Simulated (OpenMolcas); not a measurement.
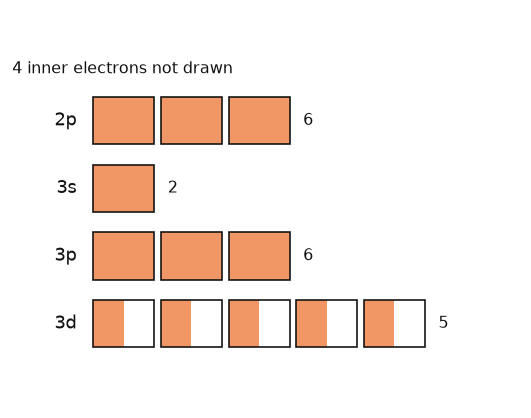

**Figure 1.** The outer shells of the leading configuration of the lowest level: a box for each of the 2l + 1 orbitals, shaded by the share of the shell that is filled, with the electron count at the right.

# Co⁴⁺: multiconfigurational calculation (part 1 of 2)

- system: Co⁴⁺, among 3 point charges of −1.6 e at 2.11 Å, trigonal planar (D3h), whose field is part of the energies.
- method: state-averaged CASSCF, active space 5 electrons in the shell 3d, basis ANO-RCC-VDZP, DKH2 scalar Hamiltonian, spin-orbit coupling by RASSI with atomic mean-field integrals (OpenMolcas)

**Input**
```
&GATEWAY
Coord
1

Co 0.0 0.0 0.0
Basis=ANO-RCC-VDZP
Group=NoSym
NoMove
AngMom=0.0 0.0 0.0
AMFI
XField
3 Angstrom 0
2.110000 0.000000 0.000000 -1.600000
-1.055000 1.827314 0.000000 -1.600000
-1.055000 -1.827314 0.000000 -1.600000
&SEWARD
&RASSCF
FileOrb=start.orb
Symmetry=1
Spin=6
nActEl=5 0 0
Inactive=9
Ras2=5
CIRoot=1 1 1
SDav=1
CIMx=300
Iter=120 100
PrWF=0.3
OrbListing=Nothing
MaxOrb=0
>>> COPY $Project.JobIph JOB001
&RASSCF
FileOrb=start.orb
Symmetry=1
Spin=4
nActEl=5 0 0
Inactive=9
Ras2=5
CIRoot=24 24 1
SDav=24
CIMx=300
Iter=120 100
PrWF=0.3
OrbListing=Nothing
MaxOrb=0
>>> COPY $Project.JobIph JOB002
&RASSCF
FileOrb=start.orb
Symmetry=1
Spin=2
nActEl=5 0 0
Inactive=9
Ras2=5
CIRoot=75 75 1
SDav=75
CIMx=300
Iter=120 100
PrWF=0.3
OrbListing=Nothing
MaxOrb=0
>>> COPY $Project.JobIph JOB003
&RASSI
NrOfJobIphs=3 1 24 75
1
1 2 3 4 5 6 7 8 9 10 11 12 13 14 15 16 17 18 19 20 21 22 23 24
1 2 3 4 5 6 7 8 9 10 11 12 13 14 15 16 17 18 19 20 21 22 23 24 25 26 27
28 29 30 31 32 33 34 35 36 37 38 39 40 41 42 43 44 45 46 47 48 49 50 51
52 53 54 55 56 57 58 59 60 61 62 63 64 65 66 67 68 69 70 71 72 73 74 75
IphNames
JOB001
JOB002
JOB003
EJob
SpinOrbit
DIPRint=1.0
SOCoupling=1000.0
Subsets=2
Property=9
'ANGMOM' 1 'ANGMOM' 2 'ANGMOM' 3 'MLTPL  1' 1 'MLTPL  1' 2 'MLTPL  1' 3
'AMFI' 1 'AMFI' 2 'AMFI' 3
SOProperty=3
'ANGMOM' 1 'ANGMOM' 2 'ANGMOM' 3
```

The file start.orb holds starting orbitals from an earlier step. A driver script formed the levels outside the program, from RASSI's spin-orbit matrix and the active-space energies, averaged over the components of each term or state.

Hardware: 1 CPU thread, shared host.

Run as:
```bash
OMP_NUM_THREADS=1 MOLCAS_MEM=1689 MOLCAS_PROJECT=a pymolcas a.inp > a.log  # once for each step of the input, in one work folder
```

**The program's output (extracts)**
```
--- SEWARD ---
Basis set label: CO.ANO-RCC...5S4P2D1F.

      Electronic valence basis set:
      ------------------
      Associated Effective Charge  27.000000 au
      Associated Actual Charge     27.000000 au
      Nuclear Model: Point charge

      Shell  nPrim  nBasis  Cartesian Spherical Contaminant
         s      21       5        X
         p      15       4        X
         d      10       2                 X
         f       6       1                 X
                  Relativistic Douglas-Kroll-Hess integrals:
                    - DKH order of Hamiltonian: 2
                    - DKH order of Properties : 0
                  Atomic mean-field integrals
--- RASSCF ---
Wave function specifications:
      -----------------------------

      Number of closed shell electrons          18
      Number of electrons in active shells       5
      Max number of holes in RAS1 space          0
      Max nr of electrons in RAS3 space          0
      Number of inactive orbitals                9
      Number of active orbitals                  5
      Number of secondary orbitals              20
      Spin quantum number                      2.5
      State symmetry                             1
Orbital specifications:
      -----------------------

      Symmetry species                           1
                                                 a
      Frozen orbitals                            0
      Inactive orbitals                          9
      Active orbitals                            5
      RAS1 orbitals                              0
      RAS2 orbitals                              5
      RAS3 orbitals                              0
      Secondary orbitals                        20
      Deleted orbitals                           0
      Number of basis functions                 34
      Number of CSFs                             1
      Number of root(s) required                 1
      Iter CI   SX   CI       RASSCF       Energy    max ROT     max BLB   max BLB  Level Ln srch  Step   QN
          iter iter root      energy       change     param      element    value   shift minimum  type update
 Nr of preliminary CI iterations:   1
      Total energies have been shifted. Add                -1000.00 au
        1   1    7    1  -392.07906952    0.00E+00  -2.22E-01*   7  20 1 -7.26E-01*  0.00   0.00    SX    NO
        2   1    7    1  -392.82099137   -7.42E-01* -2.78E-02    9  22 1  3.25E-01*  0.00   0.00    SX    NO
        3   1    6    1  -392.84599733   -2.50E-02* -2.41E-02    7  20 1 -5.48E-02*  0.00   0.00    SX    NO
        4   1    6    1  -392.84920621   -3.21E-03* -1.11E-02    9  22 1  3.93E-02*  0.00   0.00    SX    NO
        5   1    6    1  -392.84997758   -7.71E-04*  3.85E-03    7  20 1 -1.89E-02*  0.00   0.66    QN   YES
        6   1    5    1  -392.85026859   -2.91E-04* -1.13E-04   12  25 1  2.96E-04*  0.00   1.02    QN   YES
        7   1    4    1  -392.85026877   -1.75E-07*  8.14E-06    9  22 1  2.05E-05   0.00   1.01    QN   YES
        8   1    3    1  -392.85026877   -4.35E-10  -2.52E-06    7  14 1  4.48E-06   0.00   1.07    QN   YES
      Convergence after  8 iterations
        9   1    3    1  -392.85026877   -3.37E-11  -2.52E-06    9  22 1 -1.33E-06   0.00   1.07    QN   YES
      Natural orbitals and occupation numbers for root  1
      sym 1:   1.000000   1.000000   1.000000   1.000000   1.000000
::    RASSCF root number  1 Total energy:  -1392.85026877
--- RASSCF ---
Wave function specifications:
      -----------------------------

      Number of closed shell electrons          18
      Number of electrons in active shells       5
      Max number of holes in RAS1 space          0
      Max nr of electrons in RAS3 space          0
      Number of inactive orbitals                9
      Number of active orbitals                  5
      Number of secondary orbitals              20
      Spin quantum number                      1.5
      State symmetry                             1
Orbital specifications:
      -----------------------

      Symmetry species                           1
                                                 a
      Frozen orbitals                            0
      Inactive orbitals                          9
      Active orbitals                            5
      RAS1 orbitals                              0
      RAS2 orbitals                              5
      RAS3 orbitals                              0
      Secondary orbitals                        20
      Deleted orbitals                           0
      Number of basis functions                 34
      Number of CSFs                            24
      Number of root(s) required                24
      Iter CI   SX   CI       RASSCF       Energy    max ROT     max BLB   max BLB  Level Ln srch  Step   QN
          iter iter root      energy       change     param      element    value   shift minimum  type update
 Nr of preliminary CI iterations:   1
      Total energies have been shifted. Add                -1000.00 au
        1   1    6    0  -392.60531493    0.00E+00   1.36E-02   10  23 1 -2.53E-02*  0.00   0.00    SX    NO
        2   1    6    0  -392.60642461   -1.11E-03* -4.74E-03    9  20 1 -2.01E-02*  0.00   0.00    SX    NO
        3   1    6    0  -392.60659011   -1.65E-04* -2.69E-03    9  20 1  8.34E-03*  0.00   0.00    SX    NO
        4   1    6    0  -392.60663225   -4.21E-05* -1.36E-03    8  21 1 -4.52E-03*  0.00   0.00    SX    NO
        5   1    5    0  -392.60664353   -1.13E-05* -4.64E-04    9  20 1  2.31E-03*  0.00   0.66    QN   YES
        6   1    3    0  -392.60664762   -4.09E-06* -7.86E-07    9  20 1  2.86E-06   0.00   1.00    QN   YES
        7   1    2    0  -392.60664762   -1.30E-11  -1.01E-07    8  10 1  1.67E-07   0.00   1.00    QN   YES
      Convergence after  7 iterations
        8   1    2    0  -392.60664762    2.50E-12  -1.01E-07   12  16 1  4.67E-08   0.00   1.00    QN   YES
      Natural orbitals and occupation numbers for root  1
      sym 1:   0.877357   1.122643   1.000000   1.122643   0.877357
      Natural orbitals and occupation numbers for root  2
      sym 1:   0.877352   1.122648   1.000000   1.122648   0.877352
      Natural orbitals and occupation numbers for root  3
      sym 1:   1.000000   1.000000   1.139534   1.000000   0.860466
::    RASSCF root number  1 Total energy:  -1392.65970786
::    RASSCF root number  2 Total energy:  -1392.65970329
::    RASSCF root number  3 Total energy:  -1392.65952785
::    RASSCF root number  4 Total energy:  -1392.65952785
::    RASSCF root number  5 Total energy:  -1392.65891594
::    RASSCF root number  6 Total energy:  -1392.65891594
::    RASSCF root number  7 Total energy:  -1392.65855402
::    RASSCF root number  8 Total energy:  -1392.65693430
::    RASSCF root number  9 Total energy:  -1392.65693430
::    RASSCF root number 10 Total energy:  -1392.63351362
::    RASSCF root number 11 Total energy:  -1392.63351362
::    RASSCF root number 12 Total energy:  -1392.62723164
::    RASSCF root number 13 Total energy:  -1392.61502718
::    RASSCF root number 14 Total energy:  -1392.61502718
::    RASSCF root number 15 Total energy:  -1392.61011050
::    RASSCF root number 16 Total energy:  -1392.60703843
::    RASSCF root number 17 Total energy:  -1392.60703843
::    RASSCF root number 18 Total energy:  -1392.52871644
::    RASSCF root number 19 Total energy:  -1392.52671922
::    RASSCF root number 20 Total energy:  -1392.52671922
::    RASSCF root number 21 Total energy:  -1392.52582388
::    RASSCF root number 22 Total energy:  -1392.52582236
::    RASSCF root number 23 Total energy:  -1392.52425988
::    RASSCF root number 24 Total energy:  -1392.52425988
--- RASSCF ---
Wave function specifications:
      -----------------------------

      Number of closed shell electrons          18
      Number of electrons in active shells       5
      Max number of holes in RAS1 space          0
      Max nr of electrons in RAS3 space          0
      Number of inactive orbitals                9
      Number of active orbitals                  5
      Number of secondary orbitals              20
      Spin quantum number                      0.5
      State symmetry                             1
Orbital specifications:
      -----------------------

      Symmetry species                           1
                                                 a
      Frozen orbitals                            0
      Inactive orbitals                          9
      Active orbitals                            5
      RAS1 orbitals                              0
      RAS2 orbitals                              5
      RAS3 orbitals                              0
      Secondary orbitals                        20
      Deleted orbitals                           0
      Number of basis functions                 34
      Number of CSFs                            75
      Number of root(s) required                75
      Iter CI   SX   CI       RASSCF       Energy    max ROT     max BLB   max BLB  Level Ln srch  Step   QN
          iter iter root      energy       change     param      element    value   shift minimum  type update
 Nr of preliminary CI iterations:   1
      Total energies have been shifted. Add                -1000.00 au
        1   1    6    0  -392.46128056    0.00E+00   8.08E-03   11  24 1 -1.51E-02*  0.00   0.00    SX    NO
        2   1    6    0  -392.46168867   -4.08E-04*  2.78E-03    9  20 1 -1.23E-02*  0.00   0.00    SX    NO
        3   1    6    0  -392.46174864   -6.00E-05*  1.58E-03    9  20 1  5.01E-03*  0.00   0.00    SX    NO
        4   1    5    0  -392.46176386   -1.52E-05*  7.98E-04    9  20 1 -2.73E-03*  0.00   0.00    SX    NO
        5   1    5    0  -392.46176791   -4.04E-06* -2.72E-04    9  20 1  1.39E-03*  0.00   0.66    QN   YES
        6   1    2    0  -392.46176937   -1.46E-06*  3.63E-07   11  24 1 -9.25E-07   0.00   1.00    QN   YES
        7   1    2    0  -392.46176937   -2.96E-12   6.67E-08    7  22 1 -1.06E-07   0.00   1.01    QN   YES
      Convergence after  7 iterations
        8   1    2    0  -392.46176937    6.82E-13   6.67E-08   12  16 1  2.13E-08   0.00   1.01    QN   YES
      Natural orbitals and occupation numbers for root  1
      sym 1:   0.932736   1.070901   1.017529   1.060604   0.918231
      Natural orbitals and occupation numbers for root  2
      sym 1:   0.932735   1.060604   1.017530   1.070900   0.918232
      Natural orbitals and occupation numbers for root  3
      sym 1:   0.999356   1.107361   0.938668   1.106769   0.847846
::    RASSCF root number  1 Total energy:  -1392.57749643
::    RASSCF root number  2 Total energy:  -1392.57749643
::    RASSCF root number  3 Total energy:  -1392.57749350
::    RASSCF root number  4 Total energy:  -1392.57749350
::    RASSCF root number  5 Total energy:  -1392.57747893
::    RASSCF root number  6 Total energy:  -1392.57732531
::    RASSCF root number  7 Total energy:  -1392.57732185
::    RASSCF root number  8 Total energy:  -1392.57689992
::    RASSCF root number  9 Total energy:  -1392.57689992
::    RASSCF root number 10 Total energy:  -1392.57635886
::    RASSCF root number 11 Total energy:  -1392.57635886
::    RASSCF root number 12 Total energy:  -1392.57609610
::    RASSCF root number 13 Total energy:  -1392.57609610
::    RASSCF root number 14 Total energy:  -1392.54271146
::    RASSCF root number 15 Total energy:  -1392.54271145
::    RASSCF root number 16 Total energy:  -1392.54039143
::    RASSCF root number 17 Total energy:  -1392.54039143
::    RASSCF root number 18 Total energy:  -1392.53994936
::    RASSCF root number 19 Total energy:  -1392.53557664
::    RASSCF root number 20 Total energy:  -1392.53556718
::    RASSCF root number 21 Total energy:  -1392.53525446
::    RASSCF root number 22 Total energy:  -1392.53408245
::    RASSCF root number 23 Total energy:  -1392.53408245
::    RASSCF root number 24 Total energy:  -1392.53010381
::    RASSCF root number 25 Total energy:  -1392.53010381
::    RASSCF root number 26 Total energy:  -1392.52164283
::    RASSCF root number 27 Total energy:  -1392.52164283
::    RASSCF root number 28 Total energy:  -1392.52163469
::    RASSCF root number 29 Total energy:  -1392.52163154
::    RASSCF root number 30 Total energy:  -1392.52042250
```

(Continued in part 2.) Outcome of the run: converged.

Run time: the OpenMolcas run behind this took 25 s of wall time on one thread (processor not recorded).
